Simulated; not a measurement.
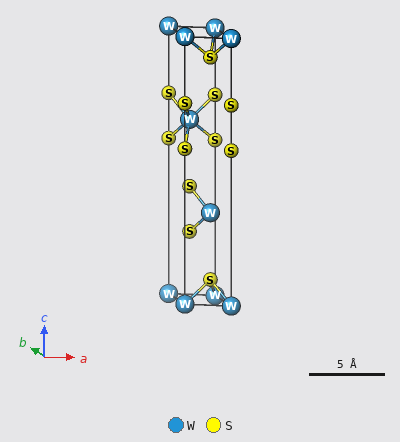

*The input geometry (ball-and-stick view of the cell 3 times as large as that of the calculation, set on its symmetry axes, seen slightly off an axis).*

WS$_{2}$: geometry relaxation

WS$_{2}$ (R3m, 3 atoms in the cell), computed with DFT PBE+D3(BJ), scalar-relativistic, plane waves, PAW, no spin polarisation.

The structure derives from an entry of the Crystallography Open Database.

The program's output:
```
basis.fft_grid_basis auto: the FFT boxes are laid along the combinations [[1, 0, -1], [0, 1, -1], [0, 0, 1]] of the cell's own vectors, 3.158, 3.158 and 6.427 Å long. The dense box has 24×24×45 points. Along the cell's own vectors, as sized, it would have 45×45×45, 3.52 times as many. Of the 6 symmetry operations that the crystal satisfies within crystal.symmetry.tolerance (time reversal apart; of a slab, those that keep its plane) the dense box along the cell's own vectors carries 6, and the one as laid loses 4 of those. basis.fft_grid_basis: typed keeps the cell's own vectors: state it where this run's energies or levels are differenced outside the engine with another run's, or held beside a run that keeps those vectors.
Engine: dft, x86_64-unknown-linux-gnu
Pseudopotentials: kind: paw
Pseudopotential: W, paw, valence charge 14, recommended cutoff 420 eV (normal), W.paw
Pseudopotential: S, paw, valence charge 6, recommended cutoff 420 eV (normal), S.paw
Functional definition: PBE
  parameter kappa = 0.804
  parameter beta = 0.06672455060314922
  exchange = pbe_x(kappa = kappa, mu = beta*pi^2/3)
  correlation = pbe_c(beta = beta)
Crystal: 3 atoms, lattice volume = 53.232 Å³
Basis set: ecut = 420 eV, 1011 PW (Γ), FFT grids on a1−a3, a2−a3, a3, exchange–correlation on 48×48×90 points (8 copies of the dense FFT grid, shifted against one another)
Bands: 17, of which v1, the nominal top of the filled ones, is band 13 counted from 1 (12 counted from 0)
Symmetry: 6 space group operations
Space group: R3m (ITA 160), of the structure as read, at distance tolerance 3.8e-5 Å
k-points: 85 of 729 (time reversal used)
Non-local potential: W, projectors of the file, l = 0: 3, l = 1: 2, l = 2: 2, l = 3: 1
Non-local potential: S, projectors of the file, l = 0: 2, l = 1: 2, l = 2: 2
PAW form: soft (Blöchl's): semilocal exchange-correlation on the pseudo side does not see the compensation charge
PAW one-centre angular grid: W, 590 points (default); XC on 64 Gauss nodes
PAW one-centre angular grid: S, 110 points (default); XC on 64 Gauss nodes
Initial density: superposition of atomic densities (neutral atoms: chi_scale 0, normalization atom), corrected by the library's trained network
Initial wavefunctions: pseudopotential atomic-orbital guess
Functional: x = pbe(κ = 0.804, μ = 0.2195149727645171), c = pbe(β = 0.06672455060314922)
SCF iter   1: F=—  HF=-12192.642753 eV  |F-HF|=—  |Δ(HF+E_count)|=         —  Δρ=5.21e-3  dr2=7.14e-3  ethr=1.77e-3  ⟨swp⟩=5.7  Hψ=8067  notcnv=0
preconditioner: auto → none  [insulator: Δε(μ)=1.138 eV  Ē_g=8.846 eV  σ=0.100 eV  W_gap=1.00  n_scr=16 (ndim 8)  ℏωp=21.6 eV  f_vac=0.015  D(μ)=0.00/eV (n_scr^D=0)  ε∞_Penn≈7.0]
SCF iter   2: F=—  HF=-12192.646848 eV  |F-HF|=—  |Δ(HF+E_count)|=   4.09e-3  Δρ=3.38e-3  dr2=1.00e-2  ethr=2.75e-5  ⟨swp⟩=2.0  Hψ=2667  notcnv=0
SCF iter   3: F=—  HF=-12192.646833 eV  |F-HF|=—  |Δ(HF+E_count)|=   1.47e-5  Δρ=2.24e-3  dr2=3.80e-3  ethr=2.75e-5  ⟨swp⟩=2.0  Hψ=2031  notcnv=0
SCF iter   4: F=—  HF=-12192.647234 eV  |F-HF|=—  |Δ(HF+E_count)|=   4.01e-4  Δρ=1.04e-3  dr2=4.77e-4  ethr=1.46e-5  ⟨swp⟩=2.1  Hψ=1845  notcnv=0
SCF iter   5: F=—  HF=-12192.647437 eV  |F-HF|=—  |Δ(HF+E_count)|=   2.03e-4  Δρ=3.30e-4  dr2=5.68e-5  ethr=1.84e-6  ⟨swp⟩=2.3  Hψ=2001  notcnv=0
SCF iter   6: F=—  HF=-12192.647425 eV  |F-HF|=—  |Δ(HF+E_count)|=   1.24e-5  Δρ=8.45e-5  dr2=2.40e-6  ethr=2.18e-7  ⟨swp⟩=2.1  Hψ=2035  notcnv=0
SCF iter   7: F=—  HF=-12192.647427 eV  |F-HF|=—  |Δ(HF+E_count)|=   2.40e-6  Δρ=2.00e-5  dr2=4.58e-7  ethr=9.24e-9  ⟨swp⟩=2.0  Hψ=2213  notcnv=0
SCF iter   8: F=-12192.647427 eV  HF=-12192.647427 eV  |F-HF|=1.44e-8  |Δ(HF+E_count)|=   8.50e-8  Δρ=5.77e-6  dr2=3.83e-8  ethr=3.85e-10  ⟨swp⟩=6.2  Hψ=6848  notcnv=0
SCF 1 converged in 8 iterations: F = -12192.647427 eV  dr2 = 3.83e-8
  greatest PAW one-centre occupation: 1.000 electrons in one spin orbital (limit 2), on the W atom at site 0 (counted from 0), in its partial waves of l = 0
relax step   1: F+E_penalty+E_count = -12192.64742719 eV  Δ(F+E_penalty+E_count) = +0.000e0 eV  max|allowed force component| = 6.092e-1 eV/Å  Δτ_max = 0.0000 Å  P = +0.551 GPa  Ω = 53.232 Å³  (8 SCF iters, dr2 threshold 1.00e-7 eV, accepted)
Crystal: 3 atoms, lattice volume = 51.311 Å³
Basis set: ecut = 420 eV, 999 PW (Γ), FFT grids on a1−a3, a2−a3, a3, exchange–correlation on 48×48×90 points (8 copies of the dense FFT grid, shifted against one another)
Initial density: handed on by an earlier stage of this run
Initial wavefunctions: those handed on with the density
iter 1 solved again at ethr=3.56e-5 eV; its pass at ethr=3.10e-3 eV (dr2=9.25e-3 eV) is discarded
SCF iter   1: F=—  HF=-12192.654863 eV  |F-HF|=—  |Δ(HF+E_count)|=         —  Δρ=4.66e-3  dr2=9.31e-3  ethr=3.56e-5  ⟨swp⟩=1.8  Hψ=8966  notcnv=0
preconditioner: auto → none  [insulator: Δε(μ)=0.988 eV  Ē_g=8.873 eV  σ=0.100 eV  W_gap=1.00  n_scr=16 (ndim 8)  ℏωp=22.0 eV  f_vac=0.004  D(μ)=0.00/eV (n_scr^D=0)  ε∞_Penn≈7.1]
SCF iter   2: F=—  HF=-12192.653096 eV  |F-HF|=—  |Δ(HF+E_count)|=   1.77e-3  Δρ=2.17e-3  dr2=2.10e-3  ethr=3.56e-5  ⟨swp⟩=2.0  Hψ=2040  notcnv=0
SCF iter   3: F=—  HF=-12192.652928 eV  |F-HF|=—  |Δ(HF+E_count)|=   1.68e-4  Δρ=9.87e-4  dr2=2.84e-4  ethr=8.08e-6  ⟨swp⟩=2.3  Hψ=2000  notcnv=0
SCF iter   4: F=—  HF=-12192.652963 eV  |F-HF|=—  |Δ(HF+E_count)|=   3.53e-5  Δρ=1.35e-4  dr2=1.53e-5  ethr=1.09e-6  ⟨swp⟩=2.2  Hψ=2110  notcnv=0
iter 5 did not close the SCF: its close was put off for the readings that it lacked (scf_convergence_deferred on its scf_iter line)
SCF iter   5: F=-12192.652963 eV  HF=-12192.652963 eV  |F-HF|=1.56e-7  |Δ(HF+E_count)|=   5.10e-7  Δρ=2.13e-5  dr2=2.90e-7  ethr=5.89e-8  ⟨swp⟩=2.1  Hψ=1991  notcnv=0
SCF iter   6: F=-12192.652963 eV  HF=-12192.652963 eV  |F-HF|=2.23e-9  |Δ(HF+E_count)|=   6.44e-9  Δρ=7.06e-6  dr2=1.81e-8  ethr=1.11e-9  ⟨swp⟩=3.3  Hψ=6350  notcnv=0
SCF 2 converged in 6 iterations: F = -12192.652963 eV  dr2 = 1.81e-8
relax step   2: F+E_penalty+E_count = -12192.65296290 eV  Δ(F+E_penalty+E_count) = -5.536e-3 eV  max|allowed force component| = 2.823e-1 eV/Å  Δτ_max = 0.0712 Å  P = +0.286 GPa  Ω = 51.311 Å³  energy of the carried Pulay correction = +3.514e-4 eV  (6 SCF iters, dr2 threshold 3.00e-7 eV, accepted)
Crystal: 3 atoms, lattice volume = 52.255 Å³
iter 1 solved again at ethr=1.05e-5 eV; its pass at ethr=3.10e-3 eV (dr2=2.72e-3 eV) is discarded
SCF iter   1: F=—  HF=-12192.659140 eV  |F-HF|=—  |Δ(HF+E_count)|=         —  Δρ=1.89e-3  dr2=2.51e-3  ethr=1.05e-5  ⟨swp⟩=2.1  Hψ=8343  notcnv=0
preconditioner: auto → none  [insulator: Δε(μ)=1.060 eV  Ē_g=8.844 eV  σ=0.100 eV  W_gap=1.00  n_scr=16 (ndim 8)  ℏωp=21.8 eV  f_vac=0.011  D(μ)=0.00/eV (n_scr^D=0)  ε∞_Penn≈7.1]
SCF iter   2: F=—  HF=-12192.659172 eV  |F-HF|=—  |Δ(HF+E_count)|=   3.15e-5  Δρ=1.57e-3  dr2=3.68e-3  ethr=9.65e-6  ⟨swp⟩=2.0  Hψ=2038  notcnv=0
SCF iter   3: F=—  HF=-12192.658714 eV  |F-HF|=—  |Δ(HF+E_count)|=   4.58e-4  Δρ=8.22e-4  dr2=6.78e-4  ethr=9.65e-6  ⟨swp⟩=2.0  Hψ=2006  notcnv=0
SCF iter   4: F=—  HF=-12192.658626 eV  |F-HF|=—  |Δ(HF+E_count)|=   8.76e-5  Δρ=3.64e-4  dr2=5.67e-5  ethr=2.61e-6  ⟨swp⟩=2.0  Hψ=1817  notcnv=0
SCF iter   5: F=—  HF=-12192.658625 eV  |F-HF|=—  |Δ(HF+E_count)|=   1.33e-6  Δρ=1.21e-4  dr2=1.73e-5  ethr=2.18e-7  ⟨swp⟩=2.0  Hψ=1948  notcnv=0
SCF iter   6: F=—  HF=-12192.658623 eV  |F-HF|=—  |Δ(HF+E_count)|=   2.36e-6  Δρ=3.73e-5  dr2=4.52e-7  ethr=6.65e-8  ⟨swp⟩=2.2  Hψ=1948  notcnv=0
SCF iter   7: F=-12192.658623 eV  HF=-12192.658623 eV  |F-HF|=6.97e-9  |Δ(HF+E_count)|=   6.71e-8  Δρ=6.52e-6  dr2=1.71e-8  ethr=1.15e-9  ⟨swp⟩=6.0  Hψ=6593  notcnv=0
SCF 3 converged in 7 iterations: F = -12192.658623 eV  dr2 = 1.71e-8
relax step   3: F+E_penalty+E_count = -12192.65862273 eV  Δ(F+E_penalty+E_count) = -5.660e-3 eV  max|allowed force component| = 3.657e-2 eV/Å  Δτ_max = 0.0275 Å  P = -0.182 GPa  Ω = 52.255 Å³  energy of the carried Pulay correction = +1.770e-4 eV  (7 SCF iters, dr2 threshold 3.00e-7 eV, accepted)
Initial wavefunctions: pseudopotential atomic-orbital guess (no wavefunctions were taken with the density)
iter 1 solved again at ethr=2.99e-7 eV; its pass at ethr=3.10e-3 eV (dr2=7.77e-5 eV) is discarded
SCF iter   1: F=—  HF=-12192.658458 eV  |F-HF|=—  |Δ(HF+E_count)|=         —  Δρ=3.88e-5  dr2=1.26e-7  ethr=2.99e-7  ⟨swp⟩=3.0  Hψ=12121  notcnv=0
preconditioner: auto → none  [insulator: Δε(μ)=1.051 eV  Ē_g=8.844 eV  σ=0.100 eV  W_gap=1.00  n_scr=16 (ndim 8)  ℏωp=21.8 eV  f_vac=0.010  D(μ)=0.00/eV (n_scr^D=0)  ε∞_Penn≈7.1]
SCF iter   2: F=—  HF=-12192.658452 eV  |F-HF|=—  |Δ(HF+E_count)|=   5.78e-6  Δρ=1.88e-5  dr2=2.72e-8  ethr=4.83e-10  ⟨swp⟩=3.1  Hψ=2852  notcnv=0
SCF iter   3: F=—  HF=-12192.658452 eV  |F-HF|=—  |Δ(HF+E_count)|=   2.24e-8  Δρ=2.53e-6  dr2=6.19e-9  ethr=1.05e-10  ⟨swp⟩=2.1  Hψ=2172  notcnv=0
iter 4 did not close the SCF: its close was put off for the readings that it lacked (scf_convergence_deferred on its scf_iter line)
SCF iter   4: F=-12192.658452 eV  HF=-12192.658452 eV  |F-HF|=2.73e-11  |Δ(HF+E_count)|=   1.18e-9  Δρ=8.54e-7  dr2=1.83e-10  ethr=2.38e-11  ⟨swp⟩=2.0  Hψ=2040  notcnv=0
iter 5 did not close the SCF: its close was put off for the readings that it lacked (scf_convergence_deferred on its scf_iter line)
SCF iter   5: F=-12192.658452 eV  HF=-12192.658452 eV  |F-HF|=1.64e-11  |Δ(HF+E_count)|=  1.00e-10  Δρ=1.96e-7  dr2=2.09e-11  ethr=1.00e-12  ⟨swp⟩=2.4  Hψ=2221  notcnv=0
SCF iter   6: F=-12192.658452 eV  HF=-12192.658452 eV  |F-HF|=1.82e-12  |Δ(HF+E_count)|=  1.82e-12  Δρ=4.02e-8  dr2=2.04e-12  ethr=1.00e-12  ⟨swp⟩=2.0  Hψ=4042  notcnv=0
SCF 4 converged in 6 iterations: F = -12192.658452 eV  dr2 = 2.04e-12
relax step   4: F+E_penalty+E_count = -12192.65845227 eV  Δ(F+E_penalty+E_count) = +1.705e-4 eV  max|allowed force component| = 3.657e-2 eV/Å  Δτ_max = 0.0000 Å  P = -0.183 GPa  Ω = 52.255 Å³  stress off target by 3.71e-1 GPa  SCF on the basis re-selected at this cell (its energy is not comparable with the rows above)  (6 SCF iters)
```

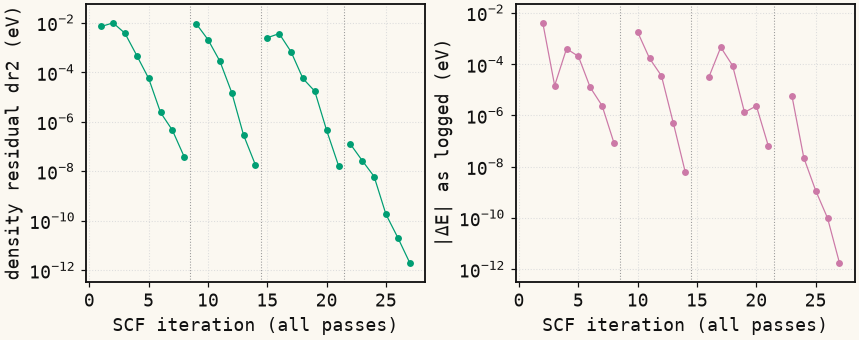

*Convergence of the self-consistent field: density residual dr2 and size of the energy change against the SCF iteration. The dotted lines part the SCF passes of the relaxation: geometry steps, rejected trials and re-solves on a re-selected basis.*

The passes take 8, 6, 7 and 6 iterations.

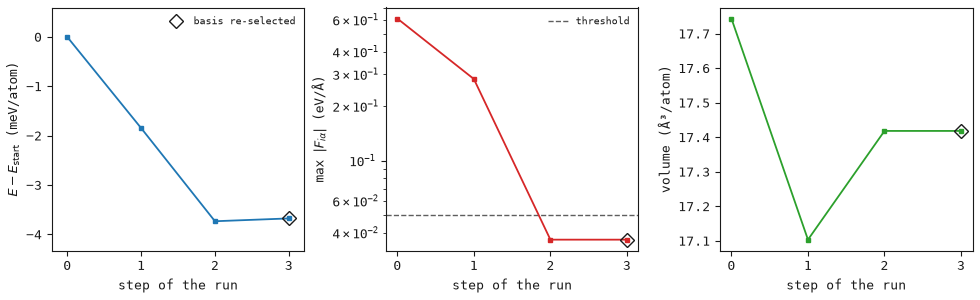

*Progress of the relaxation, step by step (the first geometry is step 0 here and step 1 in the log).*

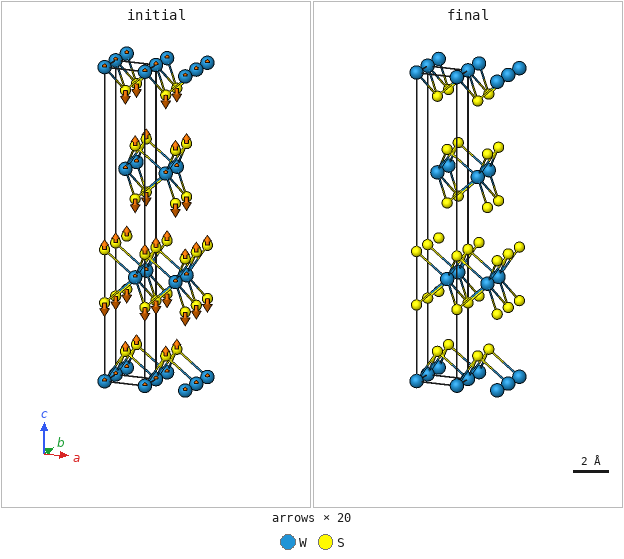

*Before (left) and after (right) the relaxation, at one scale (ball-and-stick view of the cell 3 times as large as that of the calculation, set on its symmetry axes, repeated 2 × 2 × 1, seen slightly off an axis). The orange arrows give the displacements (without the part carried along by the change of the cell), magnified 20 times.*

S2 moves most relative to the cell: 0.043 Å. By element the largest moves are S 0.043 Å, W 0.012 Å. The drawn cell changes as follows: a = b 3.158 → 3.157 Å (0.0 %), c 18.490 → 18.162 Å (−1.8 %); the volume changes by −1.8 %. Among the contacts that change: W1–S2 2.391 → 2.408 Å, W1–S3 2.415 → 2.409 Å. The space group stays R3m (No. 160). After 2 geometry steps the energy has fallen by 3.7 meV per atom. The largest force component goes from 0.61 to 0.037 eV/Å. The pressure goes from 0.55 to −0.18 GPa. A last SCF at the same geometry on a re-selected plane-wave basis shifts the energy by +0.1 meV per atom. (Atoms are counted from 1 in the order of the input.)

```
basis re-selected at this cell: Δ(F+E_penalty+E_count) = +1.705e-4 eV, ΔP = -0.001 GPa vs the last step (what re-selecting the basis moved, of the pressure what is left beyond the Pulay correction that the steps carried, after the strain that the cell walked since its last selection, with what the two solves' SCF thresholds leave and, on support functions, any second-order correction that the steps lacked; it is no measure of the basis error at this ecutwfc). This SCF's stress stands 3.71e-1 GPa from its target on what of the cell is left free (relax.cell.stress_tol is 5.00e-1 GPa) and its largest allowed force component is 3.66e-2 eV/Å (relax.f_tol is 5.00e-2 eV/Å): within both
SCF converged after 6 iterations
Free energy (F): -12192.658452 eV
Harris-Foulkes:  -12192.658452 eV  (|F-HF|=1.82e-12)
Internal energy: -12192.658452 eV  (E = F + TS)
E sigma→0 (E₀):  -12192.658452 eV
Fermi energy:    12.628304 eV
--- Per-component energies (eV) ---
  E_band       = -178.171538
  E_kinetic    = 667.216017
  E_local      = -1669.295373  (includes V_loc(G=0)·N_el)
  E_nonlocal   = 57.425255
  E_hartree    = 658.621814
  E_xc         = -462.586172
  E_vxc        = -415.631367  (∫ρ·V_xc dr)
  E_paw        = -9763.163058  (= ΣΔE_a)
  E_vpaw       = -135.129592  (= ΣTr[D̂ρ^β])
  E_aug_tail   = -0.000062  (compensation charges beyond the density's cutoff)
  E_ewald      = -1679.569504
  E_disp       = -1.307370  (pairwise vdW)
  E_smearing   = -0.000000  (= −TS)
  E_closure    = -0.000000  (closes the sum)
  Σ components = -12192.658452   (vs F -12192.658452, Δ=0.00e0)
--- Forces (eV/Å), atoms counted from 1 ---
  atom   1  W      0.00000000     0.00000000     0.01534040
  atom   2  S      0.00000000     0.00000000     0.02123291
  atom   3  S      0.00000000    -0.00000000    -0.03657168
  max |Σ_I F_I| component: 1.63e-6 eV/Å
--- Stress (GPa, compression-positive) ---
       -0.089517       0.000000      -0.000000
        0.000000      -0.089517      -0.000000
       -0.000000      -0.000000      -0.370610
  P = ⅓ Tr σ = -0.1832 GPa (-1.832 kbar)
--- Band table (eV; the first three rows and the last of 85) ---
  k-point 0: bands = ["-62.5044", "-26.8055", "-26.6226", "-26.6226", "-3.6161", "-1.5704", "4.3227", "8.5916", "8.5916", "9.8024", "9.8024", "10.6920", "10.7866", "14.2620", "14.2620", "14.5656", "14.5656"]
  k-point 1: bands = ["-62.5022", "-26.7976", "-26.6661", "-26.6327", "-3.4054", "-1.5122", "4.5834", "8.0782", "8.7976", "9.1243", "9.4830", "10.6657", "10.9383", "13.9665", "14.2905", "14.3867", "14.6334"]
  k-point 2: bands = ["-62.4966", "-26.7776", "-26.7748", "-26.6582", "-2.8268", "-1.3524", "5.2143", "7.0623", "8.0268", "8.8438", "9.3292", "10.3292", "10.5803", "13.3985", "14.1348", "14.8025", "15.2607"]
  k-point 84: bands = ["-62.5022", "-26.7977", "-26.6661", "-26.6328", "-3.1180", "-2.0200", "5.7841", "7.8172", "8.0446", "8.7682", "9.5353", "9.8165", "11.7016", "14.1978", "14.2115", "14.3504", "14.7757"]
--- Relaxed structure (3 steps of the walk, 3 accepted, 1 SCFs on fresh bases) ---
  F+E_penalty+E_count = -12192.65845227 eV   max|allowed force component| = 3.657e-2 eV/Å   (the final SCF, on the basis selected at the relaxed cell)
  cell:  # Å, volume = 52.2555 Å³
    - [1.5785186086938394, 0.9113581436665935, 6.05399203783725]
    - [-1.5785186086938394, 0.9113581436665935, 6.05399203783725]
    - [-8.190130334971183e-33, -1.8227162872840736, 6.053992037844644]
  atoms:
    - { symbol: W, position: [0.0006376692636656937, 0.0006376692636656937, 0.0006376692636656939] }
    - { symbol: S, position: [0.24733987780250033, 0.24733987780250033, 0.24733987780250036] }
    - { symbol: S, position: [0.4207224529338339, 0.4207224529338339, 0.4207224529338339] }
```

Trajectory as extended XYZ (Å, eV, eV/Å), 4 frames, from step=1 to step=4:
```
3
Lattice="1.5790 0.9116 6.1633 -1.5790 0.9116 6.1633 0.0000 -1.8233 6.1633" Properties=species:S:1:pos:R:3:forces:R:3 step=1 energy=-12192.64743 pressure_GPa=0.55
W     0.0000    0.0000    0.0000    0.0000   0.0000   0.6092
S     0.0000    0.0000    4.6170    0.0000   0.0000  -0.5176
S     0.0000    0.0000    7.7473    0.0000   0.0000  -0.0917
3
Lattice="1.5704 0.9066 6.0065 -1.5704 0.9066 6.0065 0.0000 -1.8133 6.0065" Properties=species:S:1:pos:R:3:forces:R:3 step=2 energy=-12192.65296 pressure_GPa=0.29
W     0.0000    0.0000    0.0147    0.0000   0.0000  -0.1456
S     0.0000    0.0000    4.4301    0.0000   0.0000   0.2823
S     0.0000    0.0000    7.6049    0.0000   0.0000  -0.1367
3
Lattice="1.5785 0.9114 6.0540 -1.5785 0.9114 6.0540 0.0000 -1.8227 6.0540" Properties=species:S:1:pos:R:3:forces:R:3 step=3 energy=-12192.65862 pressure_GPa=-0.18
W     0.0000    0.0000    0.0116    0.0000   0.0000   0.0154
S     0.0000    0.0000    4.4922    0.0000   0.0000   0.0212
S     0.0000    0.0000    7.6412    0.0000   0.0000  -0.0366
3
Lattice="1.5785 0.9114 6.0540 -1.5785 0.9114 6.0540 0.0000 -1.8227 6.0540" Properties=species:S:1:pos:R:3:forces:R:3 step=4 energy=-12192.65845 pressure_GPa=-0.18
W     0.0000    0.0000    0.0116    0.0000   0.0000   0.0153
S     0.0000    0.0000    4.4922    0.0000   0.0000   0.0212
S     0.0000    0.0000    7.6412    0.0000   0.0000  -0.0366
```

This output came from the following input.

Input:
```yaml
crystal:
  lattice:
    - [1.579, 0.9116360751, 6.1633333333]
    - [-1.579, 0.9116360751, 6.1633333333]
    - [0.0, -1.8232721501, 6.1633333333]
  atoms:
    - { symbol: W, position: [0.0, 0.0, 0.0] }
    - { symbol: S, position: [0.2497, 0.2497, 0.2497] }
    - { symbol: S, position: [0.419, 0.419, 0.419] }
basis:
  ecutwfc: 420
kpoints:
  mp_grid: { grid: [9, 9, 9] }
hamiltonian:
  xc: pbe
  dispersion: d3bj
scf:
  occupations: { method: gaussian, width: 0.1 }
output:
  forces: true
  stress: true
  eigenvalues: true
relax:
  adjacent_minimum: "off"
  f_tol: 0.05
  max_steps: 80
  cell: { stress_tol: 0.5 }
```

Run as:
```bash
dft run input.yaml --threads 2 --pin off --max-ram 5120MiB --backend cpu --events-out ev --progress --plain --runs-dir out
```

Results in brief:

| quantity | value |
| --- | --- |
| outcome | converged |
| space group (tolerance 0.01 Å) | R3m (160) |
| electrons treated | 26 |
| free energy | −12192.6585 eV |
| Fermi energy | 12.628 eV |
| gap on the k-point mesh | 1.05 eV |
| pressure | −0.18 GPa |
| final volume | 52.26 Å³ |
| largest force (length of the vector) at the end | 0.037 eV/Å |
| final cell | a = 6.322 Å, b = 6.322 Å, c = 6.322 Å, α = 28.92°, β = 28.92°, γ = 28.92° |
| hardware | 2 threads of Intel Xeon @ 2.70GHz, 189 GiB of memory available, shared host |
| wall time | 17 s (CPU time 33 s) |
| peak memory | 0.44 GiB |

Notes:

Spin–orbit coupling is left out, which matters for W.
